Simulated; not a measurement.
# AlO (doublet): PBE, BLYP over a scan of the distance Al1–O2, 6-31G, part 2 of 2

Gaussian basis; 6-31G, all electrons in the functionals.

### 17 BLYP, 1.934 Å

Input file in.yaml:

```yaml
crystal:
  periodic: [false, false, false]
  atoms:
    - {symbol: Al, position_ang: [0.000000, 0.000000, 0.000000]}
    - {symbol: O, position_ang: [0.000000, 0.000000, 1.934000]}
basis:
  gaussian: {orbitals: 6-31G}
magnetization: {spin_polarized: true, initial_magnetization: 1}
hamiltonian: {xc: {name: BLYP}}
```

The run is started by

```bash
$ dft run in.yaml --threads 1 --pin off --events-out ev --progress --plain --max-ram 2393MiB
```

The program printed, cut to the lines that bear on the results:

```text
Functional definition: BLYP
  name "BLYP"
  cite "Becke, Phys. Rev. A 38, 3098 (1988) doi:10.1103/PhysRevA.38.3098"
  cite "Lee, Yang & Parr, Phys. Rev. B 37, 785 (1988) doi:10.1103/PhysRevB.37.785"
[...]
213 factors; integrals over basis functions are off by at most 1.8e-4 eV
[...]
mean field -8641.10382199 eV, -317.5547083076 hartree, gradient 8.7e-7 eV, S^2 0.758163; 4 other end points of the search recorded, 0 dependent functions left out
reference -8641.10405225 eV, -317.5547167694 hartree; 11, 10 occupied and 11, 12 virtual orbitals, 213 factors
Total energy: -8641.10405225 eV, -317.5547167694 hartree
```

Run time: 1.9 s. Hardware: 1 thread of Arm Neoverse V1, shared host.

From the report: ⟨S²⟩ of the determinant 0.758 (pure doublet: 0.75).

From 1.620 Å: +8.1 kcal/mol.

### 18 BLYP, 2.239 Å

Edit in.yaml of step 17 so:

```diff
@@ -4,3 +4,3 @@
     - {symbol: Al, position_ang: [0.000000, 0.000000, 0.000000]}
-    - {symbol: O, position_ang: [0.000000, 0.000000, 1.934000]}
+    - {symbol: O, position_ang: [0.000000, 0.000000, 2.239000]}
 basis:
```

The command is unchanged.

The program printed, cut to the lines that bear on the results:

```text
Functional definition: BLYP
  name "BLYP"
  cite "Becke, Phys. Rev. A 38, 3098 (1988) doi:10.1103/PhysRevA.38.3098"
  cite "Lee, Yang & Parr, Phys. Rev. B 37, 785 (1988) doi:10.1103/PhysRevB.37.785"
[...]
213 factors; integrals over basis functions are off by at most 2.0e-4 eV
[...]
mean field -8640.39745077 eV, -317.5287496442 hartree, gradient 4.7e-6 eV, S^2 0.761956; 9 other end points of the search recorded, 0 dependent functions left out
reference -8640.39767172 eV, -317.5287577640 hartree; 11, 10 occupied and 11, 12 virtual orbitals, 213 factors
Total energy: -8640.39767172 eV, -317.5287577640 hartree
```

Wall time 3.6 s (1 thread of Arm Neoverse V1, shared host).

From the report: ⟨S²⟩ of the determinant 0.762 (pure doublet: 0.75).

From 1.620 Å: +24.4 kcal/mol.

### 19 BLYP, 2.565 Å

Edit in.yaml of step 18 so:

```diff
@@ -4,3 +4,3 @@
     - {symbol: Al, position_ang: [0.000000, 0.000000, 0.000000]}
-    - {symbol: O, position_ang: [0.000000, 0.000000, 2.239000]}
+    - {symbol: O, position_ang: [0.000000, 0.000000, 2.565000]}
 basis:
```

The command is unchanged.

The program printed, cut to the lines that bear on the results:

```text
Functional definition: BLYP
  name "BLYP"
  cite "Becke, Phys. Rev. A 38, 3098 (1988) doi:10.1103/PhysRevA.38.3098"
  cite "Lee, Yang & Parr, Phys. Rev. B 37, 785 (1988) doi:10.1103/PhysRevB.37.785"
[...]
213 factors; integrals over basis functions are off by at most 2.2e-4 eV
[...]
mean field -8639.60280348 eV, -317.4995468946 hartree, gradient 4.4e-6 eV, S^2 0.787949; 11 other end points of the search recorded, 0 dependent functions left out
reference -8639.60303037 eV, -317.4995552330 hartree; 11, 10 occupied and 11, 12 virtual orbitals, 213 factors
Total energy: -8639.60303037 eV, -317.4995552330 hartree
```

It took 3.9 s on 1 thread of Arm Neoverse V1, shared host.

From the report: ⟨S²⟩ of the determinant 0.788 (pure doublet: 0.75).

From 1.620 Å: +42.7 kcal/mol.

### 20 BLYP, 3.044 Å

Edit in.yaml of step 19 so:

```diff
@@ -4,3 +4,3 @@
     - {symbol: Al, position_ang: [0.000000, 0.000000, 0.000000]}
-    - {symbol: O, position_ang: [0.000000, 0.000000, 2.565000]}
+    - {symbol: O, position_ang: [0.000000, 0.000000, 3.044000]}
 basis:
```

Same command.

The program printed, cut to the lines that bear on the results:

```text
Functional definition: BLYP
  name "BLYP"
  cite "Becke, Phys. Rev. A 38, 3098 (1988) doi:10.1103/PhysRevA.38.3098"
  cite "Lee, Yang & Parr, Phys. Rev. B 37, 785 (1988) doi:10.1103/PhysRevB.37.785"
[...]
213 factors; integrals over basis functions are off by at most 3.6e-4 eV
[...]
mean field -8638.64769490 eV, -317.4644473019 hartree, gradient 7.9e-6 eV, S^2 0.929579; 13 other end points of the search recorded, 0 dependent functions left out
reference -8638.64792207 eV, -317.4644556502 hartree; 11, 10 occupied and 11, 12 virtual orbitals, 213 factors
Total energy: -8638.64792207 eV, -317.4644556502 hartree
```

It took 3.7 s on 1 thread of Arm Neoverse V1, shared host.

From the report: ⟨S²⟩ of the determinant 0.930 (pure doublet: 0.75).

From 1.620 Å: +64.7 kcal/mol.

### 21 BLYP, 3.497 Å

Edit in.yaml of step 20 so:

```diff
@@ -4,3 +4,3 @@
     - {symbol: Al, position_ang: [0.000000, 0.000000, 0.000000]}
-    - {symbol: O, position_ang: [0.000000, 0.000000, 3.044000]}
+    - {symbol: O, position_ang: [0.000000, 0.000000, 3.497000]}
 basis:
```

The command is unchanged.

The program printed, cut to the lines that bear on the results:

```text
Functional definition: BLYP
  name "BLYP"
  cite "Becke, Phys. Rev. A 38, 3098 (1988) doi:10.1103/PhysRevA.38.3098"
  cite "Lee, Yang & Parr, Phys. Rev. B 37, 785 (1988) doi:10.1103/PhysRevB.37.785"
[...]
213 factors; integrals over basis functions are off by at most 3.0e-4 eV
[...]
mean field -8638.06547550 eV, -317.4430511335 hartree, gradient 9.5e-6 eV, S^2 1.118968; 9 other end points of the search recorded, 0 dependent functions left out
reference -8638.06569825 eV, -317.4430593193 hartree; 11, 10 occupied and 11, 12 virtual orbitals, 213 factors
Total energy: -8638.06569825 eV, -317.4430593193 hartree
```

Wall time 6 s (1 thread of Arm Neoverse V1, shared host).

From the report: ⟨S²⟩ of the determinant 1.119 (pure doublet: 0.75).

From 1.620 Å: +78.1 kcal/mol.

### 22 BLYP, 4.435 Å

Edit in.yaml of step 21 so:

```diff
@@ -4,3 +4,3 @@
     - {symbol: Al, position_ang: [0.000000, 0.000000, 0.000000]}
-    - {symbol: O, position_ang: [0.000000, 0.000000, 3.497000]}
+    - {symbol: O, position_ang: [0.000000, 0.000000, 4.435000]}
 basis:
```

Same command.

The program printed, cut to the lines that bear on the results:

```text
Functional definition: BLYP
  name "BLYP"
  cite "Becke, Phys. Rev. A 38, 3098 (1988) doi:10.1103/PhysRevA.38.3098"
  cite "Lee, Yang & Parr, Phys. Rev. B 37, 785 (1988) doi:10.1103/PhysRevB.37.785"
[...]
213 factors; integrals over basis functions are off by at most 4.1e-4 eV
[...]
mean field -8637.44267006 eV, -317.4201634557 hartree, gradient 1.1e-6 eV, S^2 1.371617; 26 other end points of the search recorded, 0 dependent functions left out
reference -8637.44290307 eV, -317.4201720187 hartree; 11, 10 occupied and 11, 12 virtual orbitals, 213 factors
Total energy: -8637.44290307 eV, -317.4201720187 hartree
```

Wall time 14 s (1 thread of Arm Neoverse V1, shared host).

From the report: ⟨S²⟩ of the determinant 1.372 (pure doublet: 0.75). The determinant is far from a pure spin state, so its energy mixes those of several spin states (harmless only where they are near-degenerate, as at dissociation).

From 1.620 Å: +92.5 kcal/mol.

### 23 BLYP, 5.519 Å

Edit in.yaml of step 22 so:

```diff
@@ -4,3 +4,3 @@
     - {symbol: Al, position_ang: [0.000000, 0.000000, 0.000000]}
-    - {symbol: O, position_ang: [0.000000, 0.000000, 4.435000]}
+    - {symbol: O, position_ang: [0.000000, 0.000000, 5.519000]}
 basis:
```

Launched as before.

The program printed, cut to the lines that bear on the results:

```text
Functional definition: BLYP
  name "BLYP"
  cite "Becke, Phys. Rev. A 38, 3098 (1988) doi:10.1103/PhysRevA.38.3098"
  cite "Lee, Yang & Parr, Phys. Rev. B 37, 785 (1988) doi:10.1103/PhysRevB.37.785"
[...]
213 factors; integrals over basis functions are off by at most 1.5e-4 eV
[...]
mean field -8637.20736246 eV, -317.4115160611 hartree, gradient 7.6e-6 eV, S^2 1.491417; 35 other end points of the search recorded, 0 dependent functions left out
reference -8637.20761448 eV, -317.4115253226 hartree; 11, 10 occupied and 11, 12 virtual orbitals, 213 factors
Total energy: -8637.20761448 eV, -317.4115253226 hartree
```

Run time: 21 s. Hardware: 1 thread of Arm Neoverse V1, shared host.

From the report: ⟨S²⟩ of the determinant 1.491 (pure doublet: 0.75). The determinant is far from a pure spin state, so its energy mixes those of several spin states (harmless only where they are near-degenerate, as at dissociation).

From 1.620 Å: +97.9 kcal/mol.

### 24 The comparison

The yardstick is full CI for this spin, exact in this basis with these frozen cores. It and the other wave-function rows come from earlier runs at the same points. Energies in kcal/mol, counted from 1.620 Å; blanks weren't run or aren't comparable.

```
           level  1.277 Å  1.478 Å  1.620 Å  1.747 Å  1.934 Å  2.239 Å  2.565 Å  3.044 Å  3.497 Å  4.435 Å  5.519 Å
             FCI    136.7     23.7      0.0     -3.1      6.5     20.1     39.9     62.7     75.2     84.0     85.5
             PBE    131.5     22.2      0.0     -1.9      9.1     26.2     45.0     67.8     81.6     96.0    101.1
            BLYP    131.7     22.4      0.0     -2.3      8.1     24.4     42.7     64.7     78.1     92.5     97.9
            RMP2    110.8     -4.2      0.0     -5.6    -11.4      3.6     25.5     53.0     71.9      1.5         
            UMP2    113.8     23.7      0.0     -4.6     -8.2      7.0     36.9     63.1     68.2     70.4     70.7
           RCCSD    136.7     25.5      0.0     -2.9      3.1     17.5     38.3     63.2     76.0     80.7         
        RCCSD(T)    135.1     22.0      0.0     -3.4      4.5     18.4     38.5     61.7     73.3     82.9         
        UCCSD(T)    135.1     23.9      0.0     -3.4      4.5     18.4     39.1     62.2     75.0     82.3     83.1
       RCCSDT(Q)    137.9     25.1      0.0     -3.0      7.4     21.0     40.7     62.7     72.7     84.9         
       UCCSDT(Q)    137.2     23.8      0.0     -3.1      7.3     20.8     40.3     63.1     75.9     84.9     86.4
  CASSCF valence                        0.0     -1.2                                72.3                       86.4
  NEVPT2 valence                        0.0     -2.6                                64.1                       86.2
MRCISD+Q valence                        0.0     -2.7                                61.0                       82.7
     NEVPT2 pair    113.0     12.9      0.0                                27.3     53.3     64.5     70.2
```

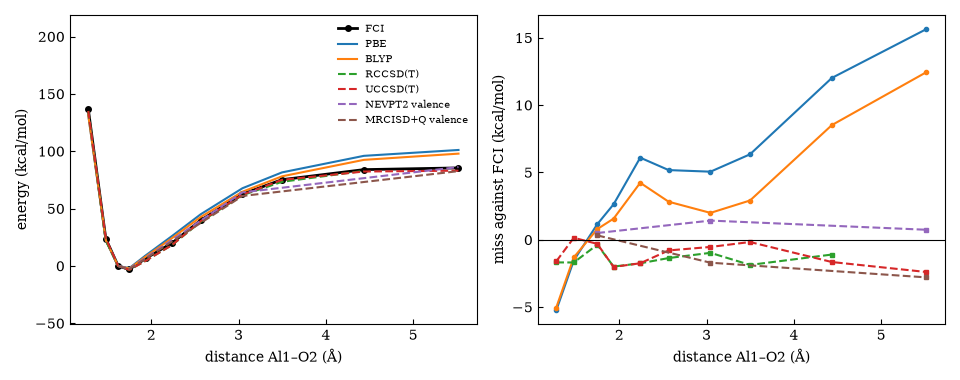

Left: the curves (the axis may cut off levels that run far away). Right: misses against FCI, in the same colours.

Largest miss and mean time a point (FCI took 64 s a point; shared hosts):

```
           level  largest miss (kcal/mol)    where  time a point
             PBE                    +15.6  5.519 Å         5.4 s
            BLYP                    +12.5  5.519 Å         5.2 s
            RMP2                    -82.5  4.435 Å              
            UMP2                    -23.0  1.277 Å              
           RCCSD                     -3.4  1.934 Å              
        RCCSD(T)                     -2.0  1.934 Å         2.1 s
        UCCSD(T)                     -2.4  5.519 Å         3.5 s
       RCCSDT(Q)                     -2.5  3.497 Å         6.1 s
       UCCSDT(Q)                     +0.9  4.435 Å         8.4 s
  CASSCF valence                     +9.6  3.044 Å              
  NEVPT2 valence                     +1.4  3.044 Å         3.2 s
MRCISD+Q valence                     -2.8  5.519 Å         4.3 s
     NEVPT2 pair                    -23.8  1.277 Å         1.6 s
```

### 25 Outcome

This closing draws on all 2 parts.

| quantity | value |
| --- | --- |
| span of the FCI curve | 139.8 kcal/mol |
| largest miss, PBE | +15.6 kcal/mol (5.519 Å) |
| largest miss, BLYP | +12.5 kcal/mol (5.519 Å) |
| largest miss, RCCSD(T) | -2.0 kcal/mol (1.934 Å) |
| largest miss, UCCSD(T) | -2.4 kcal/mol (5.519 Å) |

**Reading.** Of the functionals, BLYP keep the smallest largest miss at the points compared (at most 12.5 kcal/mol) and PBE strays most (15.6 kcal/mol, at 5.519 Å). PBE, BLYP clearly break the spin symmetry at some points (⟨S²⟩ up to 0.76 above the pure value), so energy there is bought with a mixed spin. Functionals and the yardstick converge differently with the basis, so part of each miss in 6-31G is the basis.
